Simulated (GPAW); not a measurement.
## Near-edge structure at the O K edge of Li2O (Fm-3m)

What does one-electron theory with a core hole give for the O K edge of Li2O (Fm-3m)?

Program: GPAW 26.7.0. Level of theory: X-ray absorption from dipole matrix elements to empty bands, plane-wave PAW PBE. Results are calculated unless marked as measured.

## 1. The starting structure

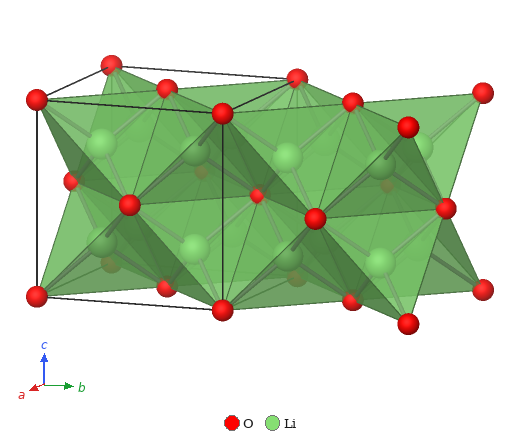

The starting structure, seen slightly off an axis (oxygen red, lithium green). 1×2×1 cells are drawn. This picture shows the conventional cell, with its axes. Some periodic images of atoms are drawn too.

Coordinates:

```cif
data_structure
_symmetry_space_group_name_H-M 'P 1'
_symmetry_Int_Tables_number 1
_cell_length_a 3.2598
_cell_length_b 3.2598
_cell_length_c 3.2598
_cell_angle_alpha 60.000
_cell_angle_beta 60.000
_cell_angle_gamma 60.000
_cell_volume 24.49
loop_
_atom_site_label
_atom_site_type_symbol
_atom_site_fract_x
_atom_site_fract_y
_atom_site_fract_z
_atom_site_occupancy
O1 O 0.00000 0.00000 0.00000 1
Li2 Li 0.75000 0.75000 0.75000 1
Li3 Li 0.25000 0.25000 0.25000 1
```

## 2. The field without a hole

The ground state comes first: it tells whether the system has a gap, which decides how the excited electron is treated.

The input, scf.py:

```python
import numpy as np
from ase import Atoms
from ase.parallel import parprint, paropen
from gpaw import GPAW, PW, FermiDirac, Mixer, MixerDif, setup_paths
from gpaw.test import gen
setup_paths.insert(0, '.')
gen('O', name='nch1s', xcname='PBE', corehole=(1, 0, 0), write_xml=True)
from gpaw.mpi import world
world.barrier()

atoms = Atoms('OLi2',
    cell=[[0, 2.305, 2.305],
     [2.305, 0, 2.305],
     [2.305, 2.305, 0]],
    scaled_positions=[[0, 0, 0],
     [0.75, 0.75, 0.75],
     [0.25, 0.25, 0.25]],
    pbc=True)
atoms.calc = calc = GPAW(legacy_gpaw=True, mode=PW(500), xc='PBE', setups={0: 'nch1s'},
    kpts={'size': (9, 9, 9), 'gamma': True}, occupations=FermiDirac(0.05),
    charge=0, mixer=Mixer(0.1, 5, 50), maxiter=150,
    convergence={'density': 0.0001}, txt='scf.txt')
energy = atoms.get_potential_energy() + calc.get_reference_energy()
ef = calc.get_fermi_level()
out = dict(energy=energy, fermi=ef, forces=atoms.get_forces().tolist())
parprint(f'all-electron energy {energy:.4f} eV, Fermi level {ef:.4f} eV')
ev = np.array([[calc.get_eigenvalues(k, s) for k in range(len(calc.get_ibz_k_points()))] for s in range(calc.get_number_of_spins())])
out['homo'], out['lumo'], out['counts'] = ev[ev < ef].max(), ev[ev > ef].min(), sorted(set((ev < ef).sum((0, 2)).tolist()))
out['filled'] = (ev[:, 0] < ef).sum(1).tolist()
import json
with paropen('out.json', 'w') as f:
    json.dump(out, f)
```

Launch:

```sh
> OMP_NUM_THREADS=1 mpirun -n 4 gpaw python scf.py
```

Numbers of over 12 decimals in the logs are rounded to 6 here.

Log:

```text
Input parameters:
  convergence: {density: 0.0001}
  kpts: {gamma: True,
         size: (9, 9, 9)}
  maxiter: 150
  mixer: {backend: pulay,
          beta: 0.1,
          method: separate,
          nmaxold: 5,
          weight: 50}
  mode: {ecut: 500.0,
         name: pw}
  occupations: {fixmagmom: False,
                name: fermi-dirac,
                width: 0.05}
  setups: {0: nch1s}
  xc: PBE

Initialize ...

[... PAW data sets ...]

Reference energy: -2446.428056  # eV

Spin-paired calculation

[... convergence settings ...]
Symmetries present (total): 48
  [... symmetry matrices ...]

729 k-points: 9 x 9 x 9 Monkhorst-Pack grid
35 k-points in the irreducible part of the Brillouin zone
       k-points in crystal coordinates                weights
   0:     0.00000000    0.00000000    0.00000000          1/729
   1:     0.11111111    0.11111111    0.00000000          6/729
   2:     0.11111111    0.11111111    0.11111111          8/729
   3:     0.22222222    0.11111111    0.11111111         12/729
   4:     0.22222222    0.22222222    0.00000000          6/729
   5:     0.22222222    0.22222222    0.11111111         24/729
   6:     0.22222222    0.22222222    0.22222222          8/729
   7:     0.33333333    0.22222222    0.11111111         24/729
   8:     0.33333333    0.22222222    0.22222222         24/729
   9:     0.33333333    0.33333333   -0.33333333         12/729
          ...
  34:     0.44444444    0.44444444    0.44444444          8/729

Wave functions: Plane wave expansion
  Cutoff energy: 500.000 eV
  Number of coefficients (min, max): 609, 634
  Pulay-stress correction: 0.000000 eV/Ang^3 (de/decut=0.000000)
  Using FFTW library
  Wavefunction extrapolation:
    Improved wavefunction reuse through dual PAW basis

Occupation numbers: Fermi-Dirac:
  width: 0.0500  # eV

Eigensolver
   Davidson(niter=2)

Densities:
  Coarse grid: 18*18*18 grid
  Fine grid: 36*36*36 grid
  Total Charge: 0.000000

Density mixing:
  Method: separate
  Backend: pulay
  Linear mixing parameter: 0.1
  old densities: 5
  Width of damping distribution: 1.1
  Damping of long wavelength oscillations: 50

[... Hamiltonian set-up ...]
Number of atoms: 3
Number of atomic orbitals: 12
Number of bands in calculation: 9
Number of valence electrons: 8
Bands to converge: occupied

... initialized

Initializing position-dependent things.

Density initialized from atomic densities
Creating initial wave functions:
  9 bands from LCAO basis set

                  Li

           Li

       O

Atomic positions and initial magnetic moments

Positions:
   0 O      0.000000    0.000000    0.000000    ( 0.0000,  0.0000,  0.0000)
   1 Li     3.457500    3.457500    3.457500    ( 0.0000,  0.0000,  0.0000)
   2 Li     1.152500    1.152500    1.152500    ( 0.0000,  0.0000,  0.0000)

Unit cell:
           periodic     x           y           z      points  spacing
  1. axis:    yes    0.000000    2.305000    2.305000    18     0.1479
  2. axis:    yes    2.305000    0.000000    2.305000    18     0.1479
  3. axis:    yes    2.305000    2.305000    0.000000    18     0.1479

  Lengths:   3.259762   3.259762   3.259762
  Angles:   60.000000  60.000000  60.000000

Effective grid spacing dv^(1/3) = 0.1613

iter:   1   -14.778763
iter:   2   -14.394516   -1.96  -0.78
iter:   3   -14.017593   -1.81  -0.88
iter:   4   -13.992910   -2.61  -1.11
iter:   5   -13.999812   -3.06  -1.63
iter:   6   -13.999229   -4.42  -2.17
iter:   7   -13.998966c  -4.93  -2.37
iter:   8   -13.998965c  -6.91  -3.76
iter:   9   -13.998966c  -7.16  -3.87
iter:  10   -13.998966c  -7.92c -4.21c

Converged after 10 iterations.

Dipole moment: (-0.000000, -0.000000, -0.000000) |e|*Ang

Energy contributions relative to reference atoms: (reference = -2446.428056)

Kinetic:        +14.457762
Potential:      -12.341607
External:        +0.000000
XC:             -16.154444
Entropy (-ST):   -0.000000
Local:           +0.039324
SIC:             +0.000000
--------------------------
Free energy:    -13.998966
Extrapolated:   -13.998966

Showing only first 2 kpts
 Kpt  Band  Eigenvalues  Occupancy
  0     2      1.40548    2.00000
  0     3      1.40548    2.00000
  0     4      6.66806    0.00000
  0     5     13.37974    0.00000

  1     2      1.21916    2.00000
  1     3      1.21924    2.00000
  1     4      7.06884    0.00000
  1     5     13.49891    0.00000

Fermi level: 2.62051

Gap: 5.064 eV
Transition (v -> c):
  (s=0, k=0, n=3, [0.00, 0.00, 0.00]) -> (s=0, k=30, n=4, [0.44, 0.44, 0.00])
Direct/indirect transitions are different
Direct gap: 5.263 eV
Transition at: (s=0, k=0, n=3, [0.00, 0.00, 0.00])

Forces in eV/Ang:
  0 O    -0.00000    0.00000    0.00000
  1 Li   -0.00000   -0.00000    0.00000
  2 Li    0.00000    0.00000    0.00000
Scalar-relativistic atomic PBE calculation for O (Oxygen, Z=8)
Core hole in 1s state (1s occupation: 2.0)
300 radial gridpoints.
|------------------------------------------------|
|------------------------------------------------|
[... the atom generator's iteration count ...]

Energy contributions:
-------------------------
Kinetic:      +74.889487
XC:            -8.275248
Potential:   -141.614183
-------------------------
Total:        -74.999944

state      eigenvalue         ekin         rmax
-----------------------------------------------
1s^2.0 :   -18.913699    29.145489        0.129
2s^2.0 :    -0.880545     3.220963        0.871
2p^4.0 :    -0.331818     2.539146        0.819
-----------------------------------------------
(units: Bohr and Hartree)

Generating PAW setup
Kinetic energy of the core from tauc = 58.337696
Cutoffs:
rc(s)=1.300
rc(p)=1.130
rc(d)=1.170
rc(vbar)=1.300
rc(comp)=1.260
rc(nct)=1.300

Kinetic energy of the core states: 58.290978
Charge: 0.0
Core electrons: 2.0
Valence electrons: 6.0
Pseudo-core charge: 0.000736
Shape function alpha=6.299
Pseudo-electron charge 5.680117
state    eigenvalue         norm
--------------------------------
2s(2) :    -0.880545     1.081993
*s    :     0.119455
2p(4) :    -0.331818     0.878848
*p    :     0.668182
*d    :     0.000000
--------------------------------

Diagonalizing with gridspacing h=0.050

state   all-electron     PAW
-------------------------------
2s:      -0.880545    -0.881653
2p:      -0.331818    -0.335594
*d:                    0.049820
*f:                    0.077145
-------------------------------
all-electron energy -2460.4270 eV, Fermi level 2.6205 eV
```

Elapsed: 3.2 s, on 4 MPI ranks of Arm Neoverse V2, shared host; peak memory 0.16 GiB.

The mesh shows a gap of 5.06 eV, so the hole is first treated in a charged cell, without the excited electron.

## 3. Spectrum without a core hole, O atom 1

Without a hole the spectrum is the empty density of states of the right symmetry on the absorber, weighted by matrix elements. It needs only the small cell and serves as the baseline. The data set with a hole of occupation 0 only carries the core orbital.

The absorber has 8 Li at 2.00 Å (cubic, site symmetry m-3m).

The input, xas.py:

```python
import numpy as np
from ase import Atoms
from ase.parallel import parprint, paropen
from gpaw import GPAW, PW, FermiDirac, Mixer, MixerDif, setup_paths
from gpaw.test import gen
setup_paths.insert(0, '.')
gen('O', name='nch1s', xcname='PBE', corehole=(1, 0, 0), write_xml=True)
from gpaw.mpi import world
world.barrier()

atoms = Atoms('OLi2',
    cell=[[0, 2.305, 2.305],
     [2.305, 0, 2.305],
     [2.305, 2.305, 0]],
    scaled_positions=[[0, 0, 0],
     [0.75, 0.75, 0.75],
     [0.25, 0.25, 0.25]],
    pbc=True)
atoms.calc = calc = GPAW(legacy_gpaw=True, mode=PW(500), xc='PBE', setups={0: 'nch1s'},
    kpts={'size': (9, 9, 9), 'gamma': True}, occupations=FermiDirac(0.02),
    charge=0, mixer=Mixer(0.1, 5, 50), maxiter=150,
    convergence={'density': 0.0001}, txt='scf.txt')
energy = atoms.get_potential_energy() + calc.get_reference_energy()
ef = calc.get_fermi_level()
out = dict(energy=energy, fermi=ef, forces=atoms.get_forces().tolist())
parprint(f'all-electron energy {energy:.4f} eV, Fermi level {ef:.4f} eV')
ev = np.array([[calc.get_eigenvalues(k, s) for k in range(len(calc.get_ibz_k_points()))] for s in range(calc.get_number_of_spins())])
out['homo'], out['lumo'], out['counts'] = ev[ev < ef].max(), ev[ev > ef].min(), sorted(set((ev < ef).sum((0, 2)).tolist()))
out['filled'] = (ev[:, 0] < ef).sum(1).tolist()

from ase.units import Ha
from gpaw.xas import dipole_matrix_elements
nb = int(calc.get_number_of_electrons() / 2) + 18
top = nb
nscf = calc.fixed_density(kpts={'size': (8, 8, 8), 'gamma': True},
    convergence={'eigenstates': 1.0}, txt='nscf.txt')
nscf.diagonalize_full_hamiltonian(nbands=nb)
cell = atoms.cell.array
ops = [cell.T @ U.T @ np.linalg.inv(cell.T) for U in nscf.wfs.kd.symmetry.op_scc]
filled = [4]  # bands filled in the ground state, by spin
E = np.arange(-25, 34, 0.1)
fwhm = np.interp(E, [4, 25], [0.9, 3.5])
Y, X, zero, highest = 0, 0, 1e9, 1e9
for spin in range(nscf.get_number_of_spins()):
    wfs = nscf.wfs
    A = dipole_matrix_elements(wfs.setups[0])
    eps = np.zeros((wfs.kd.nibzkpts, nb))
    d = np.zeros((3, A.shape[1], wfs.kd.nibzkpts, nb), complex)
    for kpt in wfs.kpt_u:
        if kpt.s == spin and 0 in kpt.P_ani:
            eps[kpt.k] = kpt.eps_n * Ha
            d[:, :, kpt.k] = (kpt.weight * wfs.nspins / 2) ** 0.5 * np.inner(A, kpt.P_ani[0])
    world.sum(eps)
    world.sum(d)
    T = np.einsum('amkn,bmkn->abkn', d, d.conj()).real
    T = sum(np.einsum('ai,ijkn,bj->abkn', R, T, R) for R in ops) / len(ops)
    empty = np.ones_like(eps, bool) & (np.arange(nb) >= filled[spin])
    zero, highest = min(zero, eps[empty].min()), min(highest, eps[:, top - 1].min())
    lines = [(eps, T, empty)] if spin == 0 else lines + [(eps, T, empty)]
for eps, T, empty in lines:
    f = np.einsum('aakn->akn', T).reshape(3, -1)
    x = eps.ravel() - zero
    w = np.interp(x, E, fwhm) / 2.35482
    g = np.exp(-0.5 * ((E[:, None] - x) / w) ** 2) / (w * (2 * np.pi) ** 0.5)
    Y = Y + (f * empty.ravel()) @ g.T
    X = X + (f * ~empty.ravel()) @ g.T
out.update(E=E.round(2).tolist(), xas=Y.tolist(), xes=X.tolist(), zero=zero, valid=highest - zero, nk=len(eps), nb=nb)
for i in range(0, len(E), 10):
    parprint(f'{E[i]:7.2f}', *(f'{v:10.3e}' for v in Y[:, i]))
import json
with paropen('out.json', 'w') as f:
    json.dump(out, f)
```

Launch:

```sh
> OMP_NUM_THREADS=1 mpirun -n 4 gpaw python xas.py
```

Log:

```text
Input parameters:
  convergence: {density: 0.0001}
  kpts: {gamma: True,
         size: (9, 9, 9)}
  maxiter: 150
  mixer: {backend: pulay,
          beta: 0.1,
          method: separate,
          nmaxold: 5,
          weight: 50}
  mode: {ecut: 500.0,
         name: pw}
  occupations: {fixmagmom: False,
                name: fermi-dirac,
                width: 0.02}
  setups: {0: nch1s}
  xc: PBE

Initialize ...

[...]
*p    :     0.668182
*d    :     0.000000
--------------------------------

Diagonalizing with gridspacing h=0.050

state   all-electron     PAW
-------------------------------
2s:      -0.880545    -0.881653
2p:      -0.331818    -0.335594
*d:                    0.049820
*f:                    0.077145
-------------------------------
all-electron energy -2460.4270 eV, Fermi level 2.6205 eV
[...]
32.00  4.797e-05  4.797e-05  4.797e-05
  33.00  4.580e-05  4.580e-05  4.580e-05
[key lines of the parts left out:]
Converged after 10 iterations.
Dipole moment: (-0.000000, 0.000000, -0.000000) |e|*Ang
Free energy:    -13.998966
Fermi level: 2.62051
```

Wall time 8.1 s (4 MPI ranks); peak memory 0.21 GiB.

The O K spectrum, O atom 1, no core hole (energy from the lowest empty level; intensity scaled to a mean of 1 over the first 20 eV):

```csv
E (eV),intensity
-2.0,0.00
-0.5,0.00
1.0,0.50
2.5,1.83
4.0,0.25
5.5,0.45
7.0,1.43
8.5,3.93
10.0,1.41
11.5,0.32
13.0,0.53
14.5,0.46
16.0,0.41
17.5,0.79
19.0,0.81
20.5,1.05
22.0,1.33
23.5,0.86
25.0,0.49
26.5,0.43
28.0,0.48
29.5,0.53
31.0,0.55
```

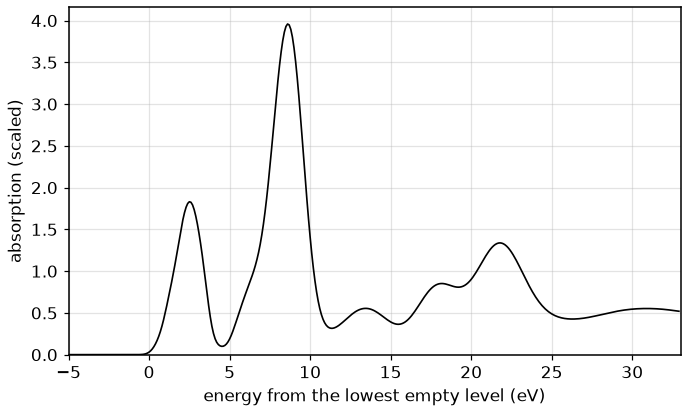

The O K edge, O atom 1, no core hole: main maxima at 2.5, 8.6 and 21.8 eV.

Main maxima below 24 eV (height): 2.5 eV (1.83), 8.6 eV (3.96), 13.4 eV (0.55) and 21.8 eV (1.34). A K edge sees empty p states on the absorber.

The same matrix elements for filled bands give the O K emission of O atom 1 (ground-state approximation; energy from the lowest empty level, largest value 1):

```csv
E (eV),emission
-24.0,0.00
-22.5,0.00
-21.0,0.00
-19.5,0.00
-18.0,0.00
-16.5,0.00
-15.0,0.00
-13.5,0.00
-12.0,0.00
-10.5,0.00
-9.0,0.00
-7.5,0.26
-6.0,0.99
-4.5,0.06
-3.0,0.00
-1.5,0.00
0.0,0.00
1.5,0.00
3.0,0.00
```

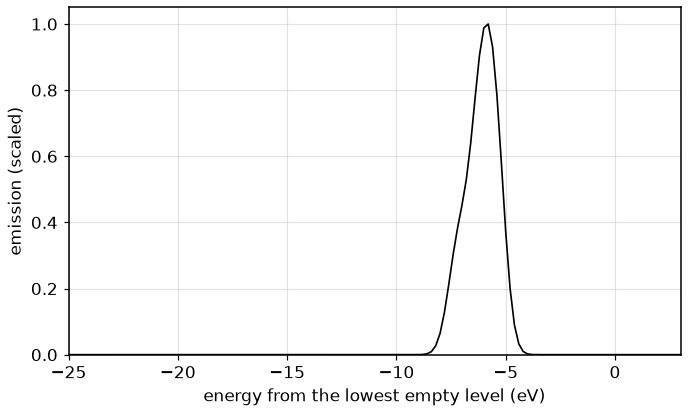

X-ray emission from the filled bands.

Emission maxima: -5.8 eV (1.00).

## 4. Reference energy of the supercell

The photon energy needs a difference of total energies, so the cell and mesh of the coming hole run are first run without a hole.

Edit scf.py of step 2 so:

```diff
@@ -10,12 +10,33 @@
 
-atoms = Atoms('OLi2',
-    cell=[[0, 2.305, 2.305],
-     [2.305, 0, 2.305],
-     [2.305, 2.305, 0]],
+atoms = Atoms('O8Li16',
+    cell=[[0, 4.61, 4.61],
+     [4.61, 0, 4.61],
+     [4.61, 4.61, 0]],
     scaled_positions=[[0, 0, 0],
-     [0.75, 0.75, 0.75],
-     [0.25, 0.25, 0.25]],
+     [0, 0, 0.5],
+     [0, 0.5, 0],
+     [0.5, 0, 0],
+     [0, 0.5, 0.5],
+     [0.5, 0, 0.5],
+     [0.5, 0.5, 0],
+     [0.5, 0.5, 0.5],
+     [0.375, 0.375, 0.375],
+     [0.375, 0.375, 0.875],
+     [0.375, 0.875, 0.375],
+     [0.875, 0.375, 0.375],
+     [0.375, 0.875, 0.875],
+     [0.875, 0.375, 0.875],
+     [0.875, 0.875, 0.375],
+     [0.875, 0.875, 0.875],
+     [0.125, 0.125, 0.125],
+     [0.125, 0.125, 0.625],
+     [0.125, 0.625, 0.125],
+     [0.625, 0.125, 0.125],
+     [0.125, 0.625, 0.625],
+     [0.625, 0.125, 0.625],
+     [0.625, 0.625, 0.125],
+     [0.625, 0.625, 0.625]],
     pbc=True)
 atoms.calc = calc = GPAW(legacy_gpaw=True, mode=PW(500), xc='PBE', setups={0: 'nch1s'},
-    kpts={'size': (9, 9, 9), 'gamma': True}, occupations=FermiDirac(0.05),
+    kpts={'size': (4, 4, 4), 'gamma': True}, occupations=FermiDirac(0.02),
     charge=0, mixer=Mixer(0.1, 5, 50), maxiter=150,
```

Launch:

```sh
> OMP_NUM_THREADS=1 mpirun -n 4 gpaw python scf.py
```

Log:

```text
Input parameters:
  convergence: {density: 0.0001}
  kpts: {gamma: True,
         size: (4, 4, 4)}
  maxiter: 150
  mixer: {backend: pulay,
          beta: 0.1,
          method: separate,
          nmaxold: 5,
          weight: 50}
  mode: {ecut: 500.0,
         name: pw}
  occupations: {fixmagmom: False,
                name: fermi-dirac,
                width: 0.02}
  setups: {0: nch1s}
  xc: PBE

Initialize ...

[...]
--------------------------------
2s(2) :    -0.880545     1.081993
*s    :     0.119455
2p(4) :    -0.331818     0.878848
*p    :     0.668182
*d    :     0.000000
--------------------------------

Diagonalizing with gridspacing h=0.050

state   all-electron     PAW
-------------------------------
2s:      -0.880545    -0.881653
2p:      -0.331818    -0.335594
*d:                    0.049820
*f:                    0.077145
-------------------------------
all-electron energy -19683.4303 eV, Fermi level 2.6064 eV
[key lines of the parts left out:]
Converged after 14 iterations.
Dipole moment: (0.000000, 0.000000, 0.000000) |e|*Ang
Free energy:   -112.006628
Fermi level: 2.60641
```

Run time: 17 s. Hardware: 4 MPI ranks; peak memory 0.33 GiB.

Reference energy: -19683.430 eV with the cores included.

(Part 1 of 3 ends here.)

[Banner, clock and machine lines of the logs are left out without a mark of their own.]

[Logs are printed without paths, hosts, clocks, repeated set-up lines and the standing remarks that a program may print on its own settings, such as how far it seeks lower states.]

[Hosts, paths, dates, database ids (printed as entryN), source tags and the programs' standing remarks are cut or masked in the printed files.]

[Lists of maxima count a maximum above −3 eV only where it reaches 4 % of the highest in the window and stands out from its surroundings by 2 % of it (1.5 % where it reaches 55 %); shoulders and weaker maxima are passed over, and of the rest the first, up to two pre-edge ones and the few strongest are named.]
